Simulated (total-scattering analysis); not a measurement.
# Heat capacity and thermal expansion of the rutile-type solid solution (Sn₀.₄₂,Ti₀.₃₈,Ge₀.₂₀)O₂

576 atoms of the rutile-type solid solution (Sn₀.₄₂,Ti₀.₃₈,Ge₀.₂₀)O₂ were heated step by step at zero pressure. The method: classical molecular dynamics, Morse and Coulomb pair potential with partial charges (Pedone, Malavasi, Menziani, Cormack and Segre, J. Phys. Chem. B 110, 11780 (2006)). Each point is an average over 5.2 ps; the energy holds the mean potential energy and 3/2 kT of motion. The run at 2950 K is left out, neither a sound crystal nor a full liquid.

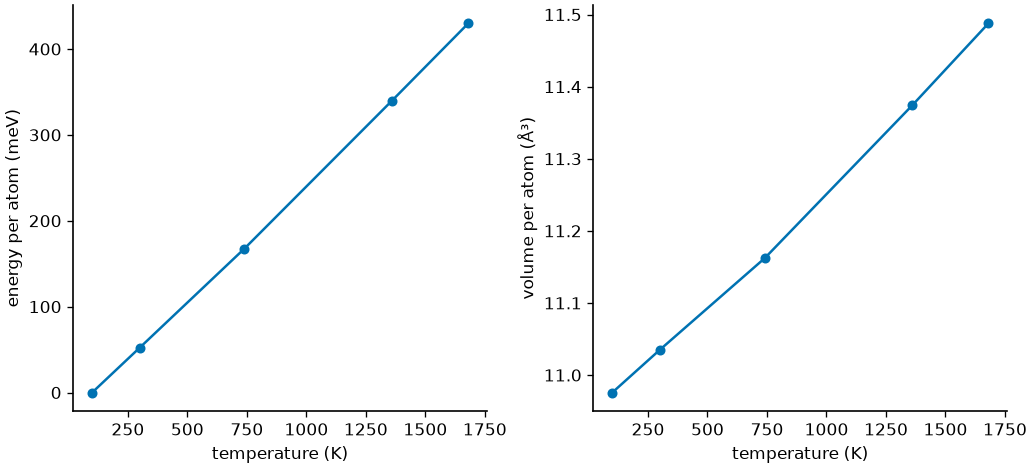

In the crystal the energy rises in a nearly straight line. Up to 740 K its slope is 3.04 k per atom (k is Boltzmann's constant). Classical mechanics gives 3 k for atoms on harmonic springs, half in motion and half in the springs: the rule of Dulong and Petit. Quantum effects, which this run leaves out, would lower it at low temperature. The volume per atom grows with it. A straight line up to 740 K means a linear expansion coefficient of 8.8 × 10⁻⁶ per K (a third of the relative slope of the volume). That is this potential's value, not a measured one. None of the runs shown melted in its few picoseconds. A small perfect crystal without a surface can be heated well beyond its melting point before it melts.

```
T (K)    state  energy from the first point (meV/atom)  volume (Å³/atom)
  100  crystal                                     0.0            10.976
  300  crystal                                    52.3            11.035
  740  crystal                                   167.6            11.162
 1360  crystal                                   339.9            11.374
 1680  crystal                                   429.7            11.488
```

Values given without a source come from calculations.

Measured cost: 5.2 min on 1 thread of Intel Xeon Platinum 8375C at 2.90GHz (Ice Lake), shared host (LAMMPS, dynamics of 58032 steps in all, Ti73Sn80Ge39O384, 576 atoms).
